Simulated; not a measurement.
# Mn₃Pd₅: which moments are parallel?

Mn₃Pd₅, orthorhombic, space group Cmmm (No. 65). Collinear spins, PBEsol. Red arrows stand for moments up, blue ones for moments down; the arrows' direction in space is only a way to draw them. Other atoms are drawn small. Thin lines mark a cell that repeats in the calculation.

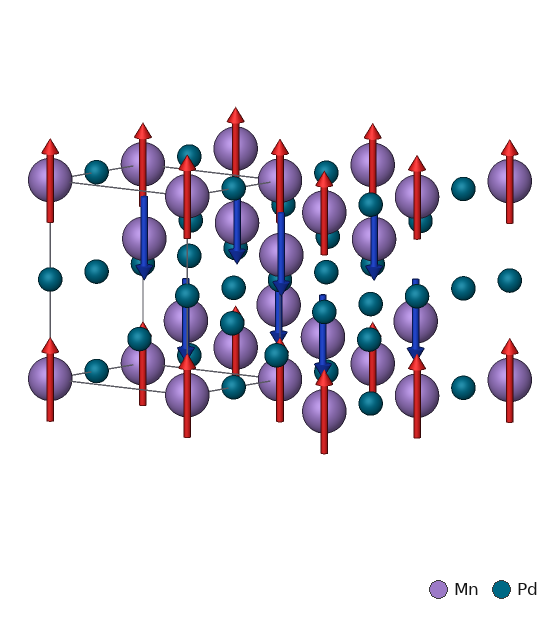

The Mn atoms carry 3.87 μB each, as the program attributes them to the atoms. Weaker moments, up to 0.11 μB on Pd, have no arrow. The moments don't cancel: 4.17 μB remain in this cell. Whether this order is the lowest in energy takes runs of other orders to tell.

Run time: 83 s on 4 threads of Arm Neoverse V1, shared host (SCF, PBEsol, spin-polarised, Mn3Pd5, 8 atoms, k-mesh 8×8×12, cutoff 420 eV).
